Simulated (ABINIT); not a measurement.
# PbBrCl (P4/nmm): a self-consistent loop beyond G0W0, cycle by cycle

Wanted: G0W0 and self-consistent gaps of PbBrCl (P4/nmm), with the cost of the cycles.

Calculated with ABINIT 10.8.3; LDA and many-body steps on it, plane waves.

## 1. The starting structure

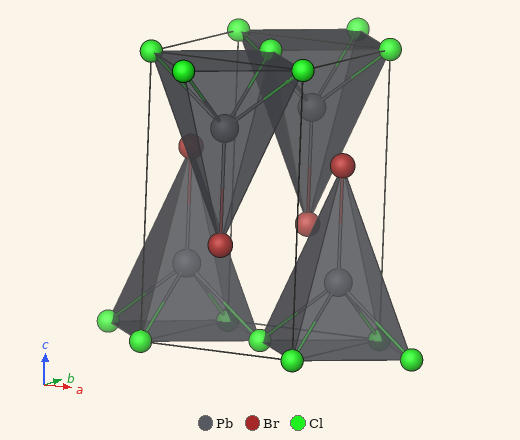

Start, viewed from a free direction; lead dark grey, bromine red, chlorine green. Some periodic images of atoms are drawn too.

The cell and positions are those that the Materials Project relaxed with its own functionals (PBE, PBE+U or r2SCAN), kept fixed. Spin-orbit coupling is left out unless a step names it.

## 2. Empty states on the mesh, 2×2×1 mesh, 177 bands

This step: ABINIT 10.8.3; DFT, LDA, plane waves, norm-conserving pseudopotentials.

The sums over transitions need many empty states on a uniform mesh; this step solves for them.

run.abi

```
acell 3*1.0 Angstrom
rprim 
  4.703055000000 0.000000000000 0.000000000000
  0.000000000000 4.703055000000 0.000000000000
  0.000000000000 0.000000000000 7.902407000000
ntypat 3
znucl 82 35 17
natom 6
typat 1 1 2 2 3 3
xred 
  0.500000000000 0.000000000000 0.766938000000
  0.000000000000 0.500000000000 0.233062000000
  0.000000000000 0.500000000000 0.635174000000
  0.500000000000 0.000000000000 0.364826000000
  0.000000000000 0.000000000000 0.000000000000
  0.500000000000 0.500000000000 0.000000000000
pp_dirpath "pseudos"
pseudos "Pb.upf, Br.upf, Cl.upf"
ecut 34
ngkpt 2 2 1
nshiftk 1
shiftk 0 0 0
kptopt 1
chksymbreak 0
iscf -2
irdden 1
istwfk *1
nband 177
nbdbuf 16
tolwfr 1e-09
nstep 60
prtvol 0
indata_prefix "in"
outdata_prefix "out"
tmpdata_prefix "tmp"
```

Run with:

```console
$ OMP_NUM_THREADS=1 mpirun -n 3 abinit run.abi > log
```

Numbers of over 12 decimals in the logs are rounded to 6 here.

The log of the run:

```text
.Version 10.8.3 of ABINIT. v10.8.2 released Aug 2026.

 Symmetries : space group P4/n m m (#129); Bravais tP (primitive tetrag.)
[... echo of the input left out ...]
== DATASET  1 ==================================================================
-   mpi_nproc: 3, omp_nthreads: 1 (-1 if OMP is not activated)

--- !DatasetInfo
iteration_state: {dtset: 1, }
dimensions: {natom: 6, nkpt: 3, mband: 177, nsppol: 1, nspinor: 1, nspden: 1, mpw: 11227, }
cutoff_energies: {ecut:  34.0, pawecutdg:  -1.0, }
[...]
1.51858    1.51858    1.52450    1.53136    1.53174    1.53383    1.53383    1.53385
   1.55180    1.55576    1.61368    1.61368    1.61631    1.61631    1.63602    1.67408
   1.67762
 prteigrs : prtvol=0 or 1, do not print more k-points.

== END DATASET(S) ==============================================================
================================================================================

 -outvars: echo values of variables after computation  --------
            nband         177
             nkpt           3
          spgroup         129
 [... the other variables as echoed above ...]

 Calculation completed.
```

The job ended after 96 s (3 MPI ranks of Arm Neoverse V1, shared host; peak memory 0.41 GiB; 4.8 min of CPU time).

Numbers from this step:

```
gap                                                           : 3.637 eV
k of the valence top                                          : 0.5, 0.5, 0
k of the conduction bottom                                    : 0.5, 0, 0
least direct gap                                              : 3.748 eV
k points computed                                             : 3
lowest point of the top converged band, above the valence top : 38.85 eV
```

On this mesh the gap is 3.637 eV.

The density comes from a self-consistent run that is not shown.

## 3. Screening, 2×2×1 mesh, 161 bands, screening to 106.1 eV

The RPA dielectric matrix is built and inverted for each q.

This step: RPA screening on LDA, plane waves, norm-conserving pseudopotentials.

Edit run.abi of step 2 so:

```diff
@@ -24,10 +24,11 @@
 chksymbreak 0
-iscf -2
-irdden 1
 istwfk *1
-nband 177
-nbdbuf 16
-tolwfr 1e-09
-nstep 60
-prtvol 0
+occopt 1
+irdwfk 1
+optdriver 3
+nband 161
+ecuteps 3.9
+inclvkb 2
+awtr 1
+symchi 1
 indata_prefix "in"
```

Run with:

```console
$ OMP_NUM_THREADS=1 mpirun -n 4 abinit run.abi > log
```

The log of the run:

```text
.Version 10.8.3 of ABINIT. v10.8.2 released Aug 2026.

 Symmetries : space group P4/n m m (#129); Bravais tP (primitive tetrag.)
[... echo of the input left out ...]
== DATASET  1 ==================================================================
-   mpi_nproc: 4, omp_nthreads: 1 (-1 if OMP is not activated)

--- !DatasetInfo
iteration_state: {dtset: 1, }
dimensions: {natom: 6, nkpt: 3, mband: 161, nsppol: 1, nspinor: 1, nspden: 1, mpw: 11227, }
cutoff_energies: {ecut:  34.0, pawecutdg:  -1.0, }
electrons: {nelect:   9.20000000E+01, charge:   0.00000000E+00, occopt:   1.00000000E+00, tsmear:   1.00000000E-02, }

 SCREENING: Calculation of the susceptibility and dielectric matrices

 Based on a program developped by R.W. Godby, V. Olevano, G. Onida, and L. Reining.
 Incorporated in ABINIT by V. Olevano, G.-M. Rignanese, and M. Torrent.
.Using double precision arithmetic ; gwpc =  8

[... cell and pseudopotentials left out ...]
--------------------------------------------------------------------------------

 ==== K-mesh for the wavefunctions ====
 Number of points in the irreducible wedge :     3
[... list of points left out ...]
 Together with 16 symmetry operations and time-reversal symmetry
 yields     4 points in the full Brillouin Zone.

 ==== Q-mesh for the screening function ====
 Number of points in the irreducible wedge :     3
[... list of points left out ...]
 Together with 16 symmetry operations and time-reversal symmetry
 yields     4 points in the full Brillouin Zone.

 setmesh: FFT mesh size selected  =    32x   32x   54
          total number of points  =        55296

 vcoul_init : cutoff-mode = AUXILIARY_FUNCTION
 q-points for optical limit:   1
     1)      0.000010    0.000020    0.000030

- screening: taking advantage of time-reversal symmetry
- Maximum band index for partially occupied states nbvw = 46
- Remaining bands to be divided among processors   nbcw = 115
- Number of bands treated by each node ~28

 Number of electrons calculated from density =   92.0000; Expected =   92.0000
 average of density, n =  0.077996
 r_s =    1.4519
 omega_plasma =   26.9396 [eV]

 calculating chi0 at frequencies [eV] :
  1    0.000000E+00    0.000000E+00
  2    0.000000E+00    2.693962E+01

--------------------------------------------------------------------------------
  q-point number  1        q = ( 0.000000, 0.000000, 0.000000) [r.l.u.]
--------------------------------------------------------------------------------
[... chi0 elements left out ...]
 For q-point:  0.000010 0.000020 0.000030
  dielectric constant =   5.9135
  dielectric constant without local fields =   6.8124

  Average fulfillment of the sum rule on Im[epsilon] for q-point    1 :     49.03  [%]
[... wings left out ...]
  q-point number  2        q = ( 0.500000, 0.000000, 0.000000) [r.l.u.]
--------------------------------------------------------------------------------
[... chi0 elements left out ...]
  Average fulfillment of the sum rule on Im[epsilon] for q-point    2 :     52.30  [%]

 [... 1 further q-points ...]
```

It took 57 s on 4 MPI ranks; peak memory 1.5 GiB.

Numbers from this step:

```
ε∞ with local fields, on this mesh, along the program's q direction : 5.913
the same without local fields                                       : 6.812
plasma frequency                                                    : 26.94 eV
plane waves in the screening matrix                                 : 417
```

Local fields lower ε∞ by 13 %. On a Γ-centred mesh this coarse the value itself is usually too large, while a short band sum pulls it down.

## 4. G0W0

The self-energy is evaluated for the states that the input lists, and the levels follow from it, in one-shot runs by the linearised quasiparticle equation.

This step: G0W0 on LDA, plane waves, norm-conserving pseudopotentials.

Edit run.abi of step 3 so:

```diff
@@ -27,8 +27,19 @@
 irdwfk 1
-optdriver 3
+optdriver 4
 nband 161
+gwcalctyp 0
+ecutsigx 34
+symsigma 1
+nkptgw 3
+kptgw 
+  0.5000000000 0.5000000000 0.0000000000
+  0.5000000000 0.0000000000 0.0000000000
+  0.0000000000 0.0000000000 0.0000000000
+bdgw 
+  45 48
+  45 48
+  44 49
 ecuteps 3.9
-inclvkb 2
-awtr 1
-symchi 1
+irdscr 1
+ppmodel 1
 indata_prefix "in"
```

The log of the run:

```text
.Version 10.8.3 of ABINIT. v10.8.2 released Aug 2026.

 Symmetries : space group P4/n m m (#129); Bravais tP (primitive tetrag.)
[... echo of the input left out ...]
== DATASET  1 ==================================================================
-   mpi_nproc: 4, omp_nthreads: 1 (-1 if OMP is not activated)

--- !DatasetInfo
iteration_state: {dtset: 1, }
dimensions: {natom: 6, nkpt: 3, mband: 161, nsppol: 1, nspinor: 1, nspden: 1, mpw: 11227, }
cutoff_energies: {ecut:  34.0, pawecutdg:  -1.0, }
electrons: {nelect:   9.20000000E+01, charge:   0.00000000E+00, occopt:   1.00000000E+00, tsmear:   1.00000000E-02, }

 SIGMA: Calculation of the GW corrections

 Based on a program developped by R.W. Godby, V. Olevano, G. Onida, and L. Reining.
 Incorporated in ABINIT by V. Olevano, G.-M. Rignanese, and M. Torrent.
.Using double precision arithmetic ; gwpc =  8

[... cell and pseudopotentials left out ...]
--------------------------------------------------------------------------------

 ==== K-mesh for the wavefunctions ====
 Number of points in the irreducible wedge :     3
[... list of points left out ...]
 Together with 16 symmetry operations and time-reversal symmetry
 yields     4 points in the full Brillouin Zone.

 ==== Q-mesh for screening function ====
 Number of points in the irreducible wedge :     3
[... list of points left out ...]
 Together with 16 symmetry operations and time-reversal symmetry
 yields     4 points in the full Brillouin Zone.

 vcoul_init : cutoff-mode = AUXILIARY_FUNCTION
 q-points for optical limit:   1
     1)      0.000010    0.000020    0.000030
 setmesh: FFT mesh size selected  =    48x   48x   80
          total number of points  =       184320

 Number of electrons calculated from density =   92.0000; Expected =   92.0000
 average of density, n =  0.077996
 r_s =    1.4519
 omega_plasma =   26.9396 [eV]

 === KS Band Gaps ===
  >>>> For spin  1
   Minimum direct gap =   3.7480 [eV], located at k-point      :   0.5000  0.0000  0.0000
   Fundamental gap    =   3.6374 [eV], Top of valence bands at :   0.5000  0.5000  0.0000
                                       Bottom of conduction at :   0.5000  0.0000  0.0000
 SIGMA fundamental parameters:
 PLASMON POLE MODEL  1
 number of plane-waves for SigmaX                11227
 number of plane-waves for SigmaC and W            417
 number of plane-waves for wavefunctions         11227
 number of bands                                   161
 number of independent spin polarizations            1
 number of spinorial components                      1
 number of k-points in IBZ                           3
 number of q-points in IBZ                           3
 number of symmetry operations                      16
 number of k-points in BZ                            4
 number of q-points in BZ                            4
 number of frequencies for dSigma/dE                 9
 frequency step for dSigma/dE [eV]                0.25
 number of omega for Sigma on real axis              0
 max omega for Sigma on real axis  [eV]           0.00
 zcut for avoiding poles [eV]                     0.10

 EPSILON^-1 parameters (SCR file):
 dimension of the eps^-1 matrix on file            417
 dimension of the eps^-1 matrix used               417
 number of plane-waves for wavefunctions         11227
 number of bands                                   161
 number of q-points in IBZ                           3
 number of frequencies                               2
 number of real frequencies                          1
 number of imag frequencies                          1

 matrix elements of self-energy operator (all in [eV])

 Perturbative Calculation

--- !SelfEnergy_ee
iteration_state: {dtset: 1, }
kpoint     : [   0.500,    0.500,    0.000, ]
spin       : 1
KS_gap     :    4.315
QP_gap     :    6.150
Delta_QP_KS:    1.835
data: !SigmaeeData |
     Band     E0 <VxcDFT>   SigX SigC(E0)      Z dSigC/dE  Sig(E)    E-E0       E
       45   2.474 -15.003 -19.261   3.158   0.790  -0.266 -15.872  -0.869   1.605
       46   2.474 -15.003 -19.261   3.158   0.790  -0.266 -15.872  -0.869   1.605
       47   6.790 -12.424  -8.155  -3.087   0.816  -0.226 -11.459   0.965   7.755
       48   6.790 -12.424  -8.155  -3.087   0.816  -0.226 -11.459   0.965   7.755

--- !SelfEnergy_ee
iteration_state: {dtset: 1, }
kpoint     : [   0.500,    0.000,    0.000, ]
spin       : 1
KS_gap     :    3.748
QP_gap     :    5.418
Delta_QP_KS:    1.670
data: !SigmaeeData |
     Band     E0 <VxcDFT>   SigX SigC(E0)      Z dSigC/dE  Sig(E)    E-E0       E
       45   2.364 -14.808 -18.880   3.105   0.788  -0.270 -15.569  -0.761   1.603
       46   2.364 -14.808 -18.880   3.105   0.788  -0.270 -15.569  -0.761   1.603
[...]
--- !SelfEnergy_ee
iteration_state: {dtset: 1, }
kpoint     : [   0.000,    0.000,    0.000, ]
spin       : 1
KS_gap     :    4.347
QP_gap     :    6.138
Delta_QP_KS:    1.791
data: !SigmaeeData |
     Band     E0 <VxcDFT>   SigX SigC(E0)      Z dSigC/dE  Sig(E)    E-E0       E
[...]
47   6.410 -11.912  -7.579  -3.166   0.819  -0.221 -10.957   0.955   7.366
       48   6.504 -12.003  -7.677  -3.066   0.816  -0.225 -10.975   1.029   7.532
       49   6.504 -12.003  -7.677  -3.066   0.816  -0.225 -10.975   1.029   7.532

 New Fermi energy :        1.599215E-01 Ha ,    4.351685E+00 eV

 === QP Band Gaps ===
  >>>> For spin  1
   Minimum direct gap =   5.4181 [eV], located at k-point      :   0.5000  0.0000  0.0000
   Fundamental gap    =   5.4160 [eV], Top of valence bands at :   0.5000  0.5000  0.0000
                                       Bottom of conduction at :   0.5000  0.0000  0.0000

== END DATASET(S) ==============================================================
================================================================================

 -outvars: echo values of variables after computation  --------
           etotal      0.0000000000E+00
            nband         161
             nkpt           3
          spgroup         129
 [... the other variables as echoed above ...]

 Calculation completed.
```

Wall time 22 s (4 MPI ranks); peak memory 1.1 GiB.

Numbers from this step:

| Item | Value |
| --- | --- |
| G0W0 gap on the points computed | 5.416 eV |
| starting gap on the mesh | 3.637 eV |
| k of the valence top | 0.5, 0.5, 0 |
| k of the conduction bottom | 0.5, 0, 0 |
| Z at the valence top | 0.79 |
| Z at the conduction bottom | 0.817 |
| least direct G0W0 gap on the computed points | 5.418 eV |

The gap on the mesh goes from 3.64 eV to 5.42 eV, a correction of +1.78 eV.

## 5. evGW0, cycle 1

This step: evGW0 on LDA, plane waves, norm-conserving pseudopotentials.

Edit run.abi of step 4 so:

```diff
@@ -29,3 +29,3 @@
 nband 161
-gwcalctyp 0
+gwcalctyp 10
 ecutsigx 34
@@ -34,9 +34,9 @@
 kptgw 
+  0.0000000000 0.0000000000 0.0000000000
+  0.5000000000 0.0000000000 0.0000000000
   0.5000000000 0.5000000000 0.0000000000
-  0.5000000000 0.0000000000 0.0000000000
-  0.0000000000 0.0000000000 0.0000000000
 bdgw 
-  45 48
-  45 48
-  44 49
+  33 52
+  33 52
+  33 52
 ecuteps 3.9
```

The log of the run:

```text
.Version 10.8.3 of ABINIT. v10.8.2 released Aug 2026.

 Symmetries : space group P4/n m m (#129); Bravais tP (primitive tetrag.)
[... echo of the input left out ...]
== DATASET  1 ==================================================================
-   mpi_nproc: 4, omp_nthreads: 1 (-1 if OMP is not activated)

--- !DatasetInfo
iteration_state: {dtset: 1, }
dimensions: {natom: 6, nkpt: 3, mband: 161, nsppol: 1, nspinor: 1, nspden: 1, mpw: 11227, }
cutoff_energies: {ecut:  34.0, pawecutdg:  -1.0, }
electrons: {nelect:   9.20000000E+01, charge:   0.00000000E+00, occopt:   1.00000000E+00, tsmear:   1.00000000E-02, }

 SIGMA: Calculation of the GW corrections

 Based on a program developped by R.W. Godby, V. Olevano, G. Onida, and L. Reining.
 Incorporated in ABINIT by V. Olevano, G.-M. Rignanese, and M. Torrent.
.Using double precision arithmetic ; gwpc =  8

[... cell and pseudopotentials left out ...]
--------------------------------------------------------------------------------

 ==== K-mesh for the wavefunctions ====
 Number of points in the irreducible wedge :     3
[... list of points left out ...]
 Together with 16 symmetry operations and time-reversal symmetry
 yields     4 points in the full Brillouin Zone.

 ==== Q-mesh for screening function ====
 Number of points in the irreducible wedge :     3
[... list of points left out ...]
 Together with 16 symmetry operations and time-reversal symmetry
 yields     4 points in the full Brillouin Zone.

 vcoul_init : cutoff-mode = AUXILIARY_FUNCTION
 q-points for optical limit:   1
     1)      0.000010    0.000020    0.000030
 setmesh: FFT mesh size selected  =    48x   48x   80
          total number of points  =       184320

 Number of electrons calculated from density =   92.0000; Expected =   92.0000
[...]
--- !SelfEnergy_ee
iteration_state: {dtset: 1, }
kpoint     : [   0.500,    0.000,    0.000, ]
spin       : 1
KS_gap     :    3.748
QP_gap     :    5.418
Delta_QP_KS:    1.670
data: !SigmaeeData |
     Band     E_DFT   <VxcDFT>   E(N-1)  <Hhartree>   SigX  SigC[E(N-1)]    Z     dSigC/dE  Sig[E(N)]  DeltaE  E(N)_pert E(N)_diago
[...]
--- !SelfEnergy_ee
iteration_state: {dtset: 1, }
kpoint     : [   0.500,    0.500,    0.000, ]
spin       : 1
KS_gap     :    4.315
QP_gap     :    6.150
Delta_QP_KS:    1.835
data: !SigmaeeData |
     Band     E_DFT   <VxcDFT>   E(N-1)  <Hhartree>   SigX  SigC[E(N-1)]    Z     dSigC/dE  Sig[E(N)]  DeltaE  E(N)_pert E(N)_diago
[...]
51     7.683   -12.919     7.683    20.602    -8.428    -3.182     0.807    -0.239   -11.862     1.057     8.740     8.992
       52     7.683   -12.919     7.683    20.602    -8.428    -3.182     0.807    -0.239   -11.862     1.057     8.740     8.992

 New Fermi energy :        1.621705E-01 Ha ,    4.412885E+00 eV

 === QP Band Gaps ===
  >>>> For spin  1
   Minimum direct gap =   5.8276 [eV], located at k-point      :   0.5000  0.0000  0.0000
   Fundamental gap    =   5.6245 [eV], Top of valence bands at :   0.5000  0.5000  0.0000
                                       Bottom of conduction at :   0.5000  0.0000  0.0000

 writing QP data on file : out_QPS

 Convergence of QP corrections
 >>>>> For spin  1 <<<<<
.  kptgw no:  1; Maximum DeltaE = (   0.000   0.000) for band index: 19
.  kptgw no:  2; Maximum DeltaE = (  -0.414   0.000) for band index: 19
.  kptgw no:  3; Maximum DeltaE = (  -0.635   0.001) for band index: 17

== END DATASET(S) ==============================================================
================================================================================

 -outvars: echo values of variables after computation  --------
           etotal      0.0000000000E+00
            nband         161
             nkpt           3
          spgroup         129
 [... the other variables as echoed above ...]

 Calculation completed.
```

Wall time 81 s (4 MPI ranks); peak memory 1.9 GiB; 5.4 min of CPU time.

Numbers from this step:

```
quasiparticle gap on the points computed              : 5.624 eV
gap of the density functional on the mesh             : 3.637 eV
k of the valence top                                  : 0.5, 0.5, 0
k of the conduction bottom                            : 0.5, 0, 0
Z at the valence top                                  : 0.79
Z at the conduction bottom                            : 0.817
least direct quasiparticle gap on the computed points : 5.827 eV
```

Against G0W0 in ABINIT (2×2×1 mesh, 161 bands, screening to 106.1 eV, Godby-Needs plasmon pole), the gap moves by +0.208 eV. This first cycle still uses the starting levels; it takes the full correction, at all points of the mesh, and its linearised value is 5.255 eV, which differs from the one-shot value, so the two runs differ in points or set-up as well.

## 6. evGW0, cycle 2

The corrected levels of the last cycle go back in.

Edit run.abi of step 5 so:

```diff
@@ -44,2 +44,3 @@
 ppmodel 1
+irdqps 1
 indata_prefix "in"
```

The log of the run:

```text
.Version 10.8.3 of ABINIT. v10.8.2 released Aug 2026.

 Symmetries : space group P4/n m m (#129); Bravais tP (primitive tetrag.)
[... echo of the input left out ...]
== DATASET  1 ==================================================================
-   mpi_nproc: 4, omp_nthreads: 1 (-1 if OMP is not activated)

--- !DatasetInfo
iteration_state: {dtset: 1, }
dimensions: {natom: 6, nkpt: 3, mband: 161, nsppol: 1, nspinor: 1, nspden: 1, mpw: 11227, }
cutoff_energies: {ecut:  34.0, pawecutdg:  -1.0, }
[...]
Convergence of QP corrections
 >>>>> For spin  1 <<<<<
.  kptgw no:  1; Maximum DeltaE = (  -0.000   0.000) for band index: 20
.  kptgw no:  2; Maximum DeltaE = (   0.075  -0.000) for band index: 19
.  kptgw no:  3; Maximum DeltaE = (   0.037   0.000) for band index: 19

== END DATASET(S) ==============================================================
================================================================================

 -outvars: echo values of variables after computation  --------
           etotal      0.0000000000E+00
            nband         161
             nkpt           3
          spgroup         129
 [... the other variables as echoed above ...]

 Calculation completed.
```

The job ended after 81 s (4 MPI ranks; peak memory 1.9 GiB).

This step gave:

* quasiparticle gap on the points computed: 5.471 eV
* gap of the density functional on the mesh: 3.637 eV
* k of the valence top: 0.5, 0.5, 0
* k of the conduction bottom: 0.5, 0, 0
* least direct quasiparticle gap on the computed points: 5.646 eV

Against the cycle before, the gap moves by −0.153 eV.

[end of part 1 of 3]

[Paths, hosts, dates, memory and timing lines, banners, echoed tables and standing remarks are left out of the program output.]

[Logs are printed without paths, hosts, clocks, repeated set-up lines and the standing remarks that a program may print on its own settings, such as how far it seeks lower states.]

[Runs of the session that timed out or met a known fault of the program may be left out.]

[Hosts, paths, dates, database ids (printed as entryN), source tags and the programs' standing remarks are cut or masked in the printed files.]

[G0W0 gaps are taken among the corrected bands and points alone; a level outside them can change the order at an edge.]

[Where the unnamed code stands beside ABINIT at settings called matched, ABINIT's density can come from a denser mesh and the files from another edition; pairs whose starting gaps differed by over 0.03 eV were left out, so agreement reads better than it is.]
